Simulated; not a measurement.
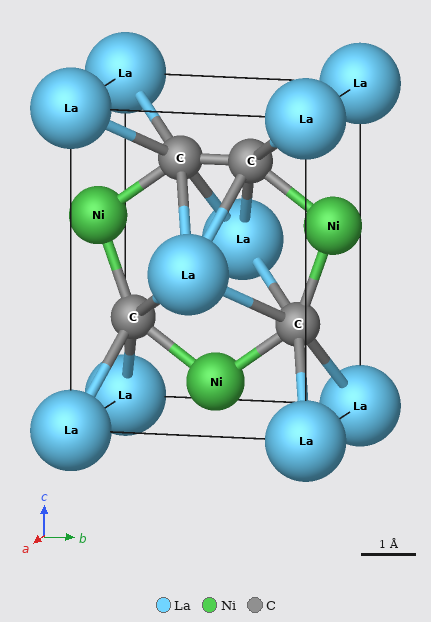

The input geometry (ball-and-stick view of the cell 2 times as large as that of the calculation, set on its symmetry axes, seen slightly off an axis).

## Geometry relaxation, with input and output: LaNiC$_{2}$ (part 1 of 2)

The run: geometry relaxation of LaNiC$_{2}$ (Amm2, 4 atoms in the cell). Method and program: DFT, PBE, plane waves, PAW, no spin polarisation.

The structure derives from a Materials Project entry.

## Input file
```yaml
crystal:
  lattice:
    - [3.9567380985, 0.0, 0.0]
    - [0.0, 2.2584609605, 3.0431101257]
    - [0.0, -2.2584609605, 3.0431101257]
  atoms:
    - { symbol: La, position: [0.0, -0.0009422912, -0.0009422912] }
    - { symbol: Ni, position: [0.5, 0.6124092212, 0.6124092212] }
    - { symbol: C, position: [0.5, 0.4510283517, 0.1525037183] }
    - { symbol: C, position: [0.5, 0.1525037183, 0.4510283517] }
basis:
  ecutwfc: 420
kpoints:
  mp_grid: { grid: [4, 6, 6] }
hamiltonian:
  xc: pbe
scf:
  occupations: { method: fermi_dirac, width: 0.15 }
output:
  forces: true
  stress: true
  eigenvalues: true
relax:
  adjacent_minimum: "off"
  f_tol: 0.01
  max_steps: 30
  cell: { stress_tol: 0.1, fix: [volume] }
```

Hardware: 1 thread of Intel Xeon @ 2.90GHz (Ice Lake), 16 GiB of memory available, shared host.

Launch command:
```bash
dft run input.yaml --threads 1 --pin off --max-ram 2560MiB --backend cpu --events-out ev --progress --plain --runs-dir out
```

## Output
```
band count auto-derived: 24 (N_el = 37.0; filled up to band 19; 23 by the electrons, moments and atoms)
Engine: dft, x86_64-unknown-linux-gnu
Pseudopotentials: kind: paw
Pseudopotential: La, paw, valence charge 11, recommended cutoff 420 eV (normal), La.paw
Pseudopotential: Ni, paw, valence charge 18, recommended cutoff 420 eV (normal), Ni.paw
Pseudopotential: C, paw, valence charge 4, recommended cutoff 420 eV (normal), C.paw
Functional definition: PBE
  parameter kappa = 0.804
  parameter beta = 0.06672455060314922
  exchange = pbe_x(kappa = kappa, mu = beta*pi^2/3)
  correlation = pbe_c(beta = beta)
Crystal: 4 atoms, lattice volume = 54.387 Å³
Basis set: ecut = 420 eV, 1077 PW (Γ), exchange–correlation on 54×54×54 points (8 copies of the dense FFT grid, shifted against one another)
Bands: 24, of which v1, the nominal top of the filled ones, is band 19 counted from 1 (18 counted from 0)
Symmetry: 4 space group operations
Space group: Amm2 (ITA 38), of the structure as read, at distance tolerance 3.8e-5 Å
k-points: 39 of 144 (time reversal used)
Non-local potential: La, projectors of the file, l = 0: 3, l = 1: 2, l = 2: 2, l = 3: 3
Non-local potential: Ni, projectors of the file, l = 0: 3, l = 1: 2, l = 2: 3, l = 3: 1
Non-local potential: C, projectors of the file, l = 0: 2, l = 1: 2, l = 2: 1
PAW form: soft (Blöchl's): semilocal exchange-correlation on the pseudo side does not see the compensation charge
PAW one-centre angular grid: La, 590 points (default); XC on 64 Gauss nodes
PAW one-centre angular grid: Ni, 590 points (default); XC on 64 Gauss nodes
PAW one-centre angular grid: C, 110 points (default); XC on 64 Gauss nodes
Initial density: superposition of atomic densities (neutral atoms: chi_scale 0, normalization atom), corrected by the library's trained network
Initial wavefunctions: pseudopotential atomic-orbital guess
Functional: x = pbe(κ = 0.804, μ = 0.2195149727645171), c = pbe(β = 0.06672455060314922)
SCF iter   1: F=—  HF=-12592.768204 eV  |F-HF|=—  |Δ(HF+E_count)|=         —  Δρ=7.80e-3  dr2=2.39e-2  ethr=1.77e-3  ⟨swp⟩=4.2  Hψ=3568  notcnv=0
preconditioner: auto → Kerker (q_TF=auto, 2.559 Å⁻¹)  [metal: Δε(μ)=0.070 eV  Ē_g=9.242 eV  σ=0.150 eV  W_gap=0.11  n_scr=16 (ndim 8)  ℏωp=26.2 eV  f_vac=0.000  D(μ)=1.81/eV (n_scr^D=16)]
SCF iter   2: F=—  HF=-12592.767238 eV  |F-HF|=—  |Δ(HF+E_count)|=   9.66e-4  Δρ=2.51e-3  dr2=2.62e-3  ethr=6.45e-5  ⟨swp⟩=2.4  Hψ=1768  notcnv=0
SCF iter   3: F=—  HF=-12592.767526 eV  |F-HF|=—  |Δ(HF+E_count)|=   2.88e-4  Δρ=9.11e-4  dr2=4.58e-4  ethr=7.09e-6  ⟨swp⟩=2.2  Hψ=1427  notcnv=0
SCF iter   4: F=—  HF=-12592.767588 eV  |F-HF|=—  |Δ(HF+E_count)|=   6.26e-5  Δρ=3.59e-4  dr2=6.35e-5  ethr=1.24e-6  ⟨swp⟩=2.8  Hψ=1642  notcnv=0
SCF iter   5: F=—  HF=-12592.767571 eV  |F-HF|=—  |Δ(HF+E_count)|=   1.74e-5  Δρ=7.30e-5  dr2=3.37e-6  ethr=1.72e-7  ⟨swp⟩=2.2  Hψ=1485  notcnv=0
SCF iter   6: F=—  HF=-12592.767571 eV  |F-HF|=—  |Δ(HF+E_count)|=   3.49e-7  Δρ=3.51e-5  dr2=7.84e-7  ethr=9.12e-9  ⟨swp⟩=2.5  Hψ=1607  notcnv=0
SCF iter   7: F=-12592.767571 eV  HF=-12592.767571 eV  |F-HF|=1.56e-8  |Δ(HF+E_count)|=   6.08e-8  Δρ=1.26e-5  dr2=9.04e-8  ethr=2.70e-10  ⟨swp⟩=4.9  Hψ=4608  notcnv=0
SCF 1 converged in 7 iterations: F = -12592.767571 eV  dr2 = 9.04e-8
  greatest PAW one-centre occupation: 1.000 electrons in one spin orbital (limit 2), on the Ni atom at site 1 (counted from 0), in its partial waves of l = 1
relax step   1: F+E_penalty+E_count = -12592.76757133 eV  Δ(F+E_penalty+E_count) = +0.000e0 eV  max|allowed force component| = 4.907e-1 eV/Å  Δτ_max = 0.0000 Å  P = +5.025 GPa  Ω = 54.387 Å³  fix = [volume]  reactions: volume +5.025 GPa  (7 SCF iters, dr2 threshold 1.00e-7 eV, accepted)
Basis set: ecut = 420 eV, 1085 PW (Γ), exchange–correlation on 54×54×54 points (8 copies of the dense FFT grid, shifted against one another)
Initial density: handed on by an earlier stage of this run
Initial wavefunctions: those handed on with the density
iter 1 solved again at ethr=1.98e-6 eV; its pass at ethr=3.10e-3 eV (dr2=7.32e-4 eV) is discarded
SCF iter   1: F=—  HF=-12592.771141 eV  |F-HF|=—  |Δ(HF+E_count)|=         —  Δρ=1.36e-3  dr2=8.18e-4  ethr=1.98e-6  ⟨swp⟩=2.0  Hψ=5665  notcnv=0
preconditioner: auto → Kerker (q_TF=auto, 2.559 Å⁻¹)  [metal: Δε(μ)=0.054 eV  Ē_g=9.237 eV  σ=0.150 eV  W_gap=0.09  n_scr=16 (ndim 8)  ℏωp=26.2 eV  f_vac=0.000  D(μ)=1.82/eV (n_scr^D=16)]
SCF iter   2: F=—  HF=-12592.770962 eV  |F-HF|=—  |Δ(HF+E_count)|=   1.79e-4  Δρ=7.28e-4  dr2=2.41e-4  ethr=1.98e-6  ⟨swp⟩=2.3  Hψ=1179  notcnv=0
SCF iter   3: F=—  HF=-12592.770855 eV  |F-HF|=—  |Δ(HF+E_count)|=   1.08e-4  Δρ=8.74e-5  dr2=7.39e-6  ethr=6.50e-7  ⟨swp⟩=2.1  Hψ=1366  notcnv=0
SCF iter   4: F=—  HF=-12592.770853 eV  |F-HF|=—  |Δ(HF+E_count)|=   1.95e-6  Δρ=4.06e-5  dr2=1.44e-6  ethr=2.00e-8  ⟨swp⟩=2.1  Hψ=1586  notcnv=0
SCF iter   5: F=—  HF=-12592.770853 eV  |F-HF|=—  |Δ(HF+E_count)|=   2.35e-7  Δρ=4.22e-5  dr2=7.04e-7  ethr=3.89e-9  ⟨swp⟩=2.4  Hψ=1488  notcnv=0
SCF iter   6: F=-12592.770852 eV  HF=-12592.770852 eV  |F-HF|=1.27e-9  |Δ(HF+E_count)|=   8.09e-8  Δρ=6.03e-6  dr2=2.03e-8  ethr=1.08e-9  ⟨swp⟩=6.4  Hψ=4604  notcnv=0
SCF 2 converged in 6 iterations: F = -12592.770852 eV  dr2 = 2.03e-8
relax step   2: F+E_penalty+E_count = -12592.77085243 eV  Δ(F+E_penalty+E_count) = -3.281e-3 eV  max|allowed force component| = 2.079e-1 eV/Å  Δτ_max = 0.0039 Å  P = +4.555 GPa  Ω = 54.387 Å³  energy of the carried Pulay correction = -3.539e-17 eV  fix = [volume]  reactions: volume +4.555 GPa  (6 SCF iters, dr2 threshold 4.00e-7 eV, accepted)
iter 1 solved again at ethr=2.65e-6 eV; its pass at ethr=3.10e-3 eV (dr2=9.80e-4 eV) is discarded
SCF iter   1: F=—  HF=-12592.771639 eV  |F-HF|=—  |Δ(HF+E_count)|=         —  Δρ=1.70e-3  dr2=9.86e-4  ethr=2.65e-6  ⟨swp⟩=2.1  Hψ=5613  notcnv=0
preconditioner: auto → Kerker (q_TF=auto, 2.559 Å⁻¹)  [metal: Δε(μ)=0.094 eV  Ē_g=9.234 eV  σ=0.150 eV  W_gap=0.15  n_scr=16 (ndim 8)  ℏωp=26.2 eV  f_vac=0.000  D(μ)=1.81/eV (n_scr^D=16)]
SCF iter   2: F=—  HF=-12592.771458 eV  |F-HF|=—  |Δ(HF+E_count)|=   1.81e-4  Δρ=8.85e-4  dr2=3.38e-4  ethr=2.65e-6  ⟨swp⟩=1.0  Hψ=936  notcnv=0
SCF iter   3: F=—  HF=-12592.771326 eV  |F-HF|=—  |Δ(HF+E_count)|=   1.32e-4  Δρ=3.20e-4  dr2=5.82e-5  ethr=9.12e-7  ⟨swp⟩=2.1  Hψ=1363  notcnv=0
SCF iter   4: F=—  HF=-12592.771315 eV  |F-HF|=—  |Δ(HF+E_count)|=   1.07e-5  Δρ=9.44e-5  dr2=6.73e-6  ethr=1.57e-7  ⟨swp⟩=2.3  Hψ=1539  notcnv=0
iter 5 did not close the SCF: its close was put off for the readings that it lacked (scf_convergence_deferred on its scf_iter line)
SCF iter   5: F=-12592.771314 eV  HF=-12592.771314 eV  |F-HF|=5.69e-8  |Δ(HF+E_count)|=   1.20e-6  Δρ=2.62e-5  dr2=3.22e-7  ethr=1.82e-8  ⟨swp⟩=2.0  Hψ=1484  notcnv=0
SCF iter   6: F=-12592.771314 eV  HF=-12592.771314 eV  |F-HF|=9.13e-9  |Δ(HF+E_count)|=   2.55e-8  Δρ=8.20e-6  dr2=3.38e-8  ethr=8.71e-10  ⟨swp⟩=4.6  Hψ=4442  notcnv=0
SCF 3 converged in 6 iterations: F = -12592.771314 eV  dr2 = 3.38e-8
relax step   3: F+E_penalty+E_count = -12592.77131414 eV  Δ(F+E_penalty+E_count) = -4.617e-4 eV  max|allowed force component| = 6.760e-2 eV/Å  Δτ_max = 0.0130 Å  P = +4.180 GPa  Ω = 54.387 Å³  fix = [volume]  reactions: volume +4.180 GPa  (6 SCF iters, dr2 threshold 4.00e-7 eV, accepted)
iter 1 solved again at ethr=6.79e-7 eV; its pass at ethr=3.10e-3 eV (dr2=2.51e-4 eV) is discarded
SCF iter   1: F=—  HF=-12592.771848 eV  |F-HF|=—  |Δ(HF+E_count)|=         —  Δρ=7.15e-4  dr2=2.44e-4  ethr=6.79e-7  ⟨swp⟩=2.2  Hψ=5619  notcnv=0
preconditioner: auto → Kerker (q_TF=auto, 2.559 Å⁻¹)  [metal: Δε(μ)=0.079 eV  Ē_g=9.239 eV  σ=0.150 eV  W_gap=0.13  n_scr=16 (ndim 8)  ℏωp=26.2 eV  f_vac=0.000  D(μ)=1.81/eV (n_scr^D=16)]
SCF iter   2: F=—  HF=-12592.771778 eV  |F-HF|=—  |Δ(HF+E_count)|=   6.98e-5  Δρ=3.86e-4  dr2=9.09e-5  ethr=6.59e-7  ⟨swp⟩=1.1  Hψ=939  notcnv=0
SCF iter   3: F=—  HF=-12592.771747 eV  |F-HF|=—  |Δ(HF+E_count)|=   3.17e-5  Δρ=6.74e-5  dr2=5.05e-6  ethr=2.46e-7  ⟨swp⟩=2.1  Hψ=1393  notcnv=0
SCF iter   4: F=—  HF=-12592.771745 eV  |F-HF|=—  |Δ(HF+E_count)|=   1.32e-6  Δρ=3.63e-5  dr2=4.28e-7  ethr=1.36e-8  ⟨swp⟩=2.0  Hψ=1602  notcnv=0
iter 5 did not close the SCF: its close was put off for the readings that it lacked (scf_convergence_deferred on its scf_iter line)
SCF iter   5: F=-12592.771745 eV  HF=-12592.771745 eV  |F-HF|=1.07e-7  |Δ(HF+E_count)|=   2.14e-8  Δρ=1.83e-5  dr2=1.20e-7  ethr=1.16e-9  ⟨swp⟩=2.6  Hψ=1680  notcnv=0
SCF iter   6: F=-12592.771745 eV  HF=-12592.771745 eV  |F-HF|=9.82e-10  |Δ(HF+E_count)|=   7.33e-9  Δρ=2.93e-6  dr2=4.81e-9  ethr=3.25e-10  ⟨swp⟩=3.7  Hψ=3655  notcnv=0
SCF 4 converged in 6 iterations: F = -12592.771745 eV  dr2 = 4.81e-9
relax step   4: F+E_penalty+E_count = -12592.77174520 eV  Δ(F+E_penalty+E_count) = -4.311e-4 eV  max|allowed force component| = 3.320e-2 eV/Å  Δτ_max = 0.0080 Å  P = +4.213 GPa  Ω = 54.387 Å³  energy of the carried Pulay correction = +4.718e-17 eV  fix = [volume]  reactions: volume +4.213 GPa  (6 SCF iters, dr2 threshold 2.86e-7 eV, accepted)
iter 1 solved again at ethr=3.51e-8 eV; its pass at ethr=3.10e-3 eV (dr2=1.30e-5 eV) is discarded
SCF iter   1: F=—  HF=-12592.771809 eV  |F-HF|=—  |Δ(HF+E_count)|=         —  Δρ=2.01e-4  dr2=1.23e-5  ethr=3.51e-8  ⟨swp⟩=2.0  Hψ=5152  notcnv=0
preconditioner: auto → Kerker (q_TF=auto, 2.559 Å⁻¹)  [metal: Δε(μ)=0.083 eV  Ē_g=9.239 eV  σ=0.150 eV  W_gap=0.14  n_scr=16 (ndim 8)  ℏωp=26.2 eV  f_vac=0.000  D(μ)=1.81/eV (n_scr^D=16)]
SCF iter   2: F=—  HF=-12592.771785 eV  |F-HF|=—  |Δ(HF+E_count)|=   2.42e-5  Δρ=9.73e-5  dr2=3.48e-6  ethr=3.31e-8  ⟨swp⟩=1.3  Hψ=978  notcnv=0
SCF iter   3: F=—  HF=-12592.771784 eV  |F-HF|=—  |Δ(HF+E_count)|=   9.18e-7  Δρ=2.67e-5  dr2=3.22e-7  ethr=9.40e-9  ⟨swp⟩=2.1  Hψ=1327  notcnv=0
iter 4 did not close the SCF: its close was put off for the readings that it lacked (scf_convergence_deferred on its scf_iter line)
SCF iter   4: F=-12592.771784 eV  HF=-12592.771784 eV  |F-HF|=1.86e-8  |Δ(HF+E_count)|=   6.37e-8  Δρ=8.29e-6  dr2=3.29e-8  ethr=8.69e-10  ⟨swp⟩=2.0  Hψ=1574  notcnv=0
iter 5 did not close the SCF: its close was put off for the readings that it lacked (scf_convergence_deferred on its scf_iter line)
SCF iter   5: F=-12592.771784 eV  HF=-12592.771784 eV  |F-HF|=7.89e-10  |Δ(HF+E_count)|=   4.46e-9  Δρ=1.98e-6  dr2=2.33e-9  ethr=8.90e-11  ⟨swp⟩=2.4  Hψ=1360  notcnv=0
SCF iter   6: F=-12592.771784 eV  HF=-12592.771784 eV  |F-HF|=1.67e-10  |Δ(HF+E_count)|=  3.17e-10  Δρ=7.86e-7  dr2=4.17e-10  ethr=6.31e-12  ⟨swp⟩=2.5  Hψ=3179  notcnv=0
SCF 5 converged in 6 iterations: F = -12592.771784 eV  dr2 = 4.17e-10
relax step   5: F+E_penalty+E_count = -12592.77178356 eV  Δ(F+E_penalty+E_count) = -3.836e-5 eV  max|allowed force component| = 1.221e-2 eV/Å  Δτ_max = 0.0011 Å  P = +4.211 GPa  Ω = 54.387 Å³  energy of the carried Pulay correction = -1.180e-17 eV  fix = [volume]  reactions: volume +4.211 GPa  (6 SCF iters, dr2 threshold 6.89e-8 eV, accepted)
iter 1 solved again at ethr=1.53e-8 eV; its pass at ethr=3.10e-3 eV (dr2=5.65e-6 eV) is discarded
SCF iter   1: F=—  HF=-12592.771814 eV  |F-HF|=—  |Δ(HF+E_count)|=         —  Δρ=1.34e-4  dr2=5.35e-6  ethr=1.53e-8  ⟨swp⟩=2.1  Hψ=5617  notcnv=0
preconditioner: auto → Kerker (q_TF=auto, 2.559 Å⁻¹)  [metal: Δε(μ)=0.084 eV  Ē_g=9.239 eV  σ=0.150 eV  W_gap=0.14  n_scr=16 (ndim 8)  ℏωp=26.2 eV  f_vac=0.000  D(μ)=1.81/eV (n_scr^D=16)]
SCF iter   2: F=—  HF=-12592.771791 eV  |F-HF|=—  |Δ(HF+E_count)|=   2.30e-5  Δρ=5.94e-5  dr2=1.25e-6  ethr=1.44e-8  ⟨swp⟩=1.3  Hψ=965  notcnv=0
SCF iter   3: F=—  HF=-12592.771790 eV  |F-HF|=—  |Δ(HF+E_count)|=   3.04e-7  Δρ=1.88e-5  dr2=1.72e-7  ethr=3.37e-9  ⟨swp⟩=2.0  Hψ=1295  notcnv=0
SCF iter   4: F=—  HF=-12592.771790 eV  |F-HF|=—  |Δ(HF+E_count)|=   3.48e-8  Δρ=5.68e-6  dr2=1.68e-8  ethr=4.65e-10  ⟨swp⟩=2.0  Hψ=1405  notcnv=0
iter 5 did not close the SCF: its close was put off for the readings that it lacked (scf_convergence_deferred on its scf_iter line)
SCF iter   5: F=-12592.771790 eV  HF=-12592.771790 eV  |F-HF|=2.76e-10  |Δ(HF+E_count)|=   2.48e-9  Δρ=1.23e-6  dr2=1.15e-9  ethr=4.55e-11  ⟨swp⟩=2.1  Hψ=1494  notcnv=0
SCF iter   6: F=-12592.771790 eV  HF=-12592.771790 eV  |F-HF|=1.78e-10  |Δ(HF+E_count)|=  4.73e-11  Δρ=7.41e-7  dr2=3.42e-10  ethr=3.10e-12  ⟨swp⟩=2.9  Hψ=3333  notcnv=0
SCF 6 converged in 6 iterations: F = -12592.771790 eV  dr2 = 3.42e-10
```
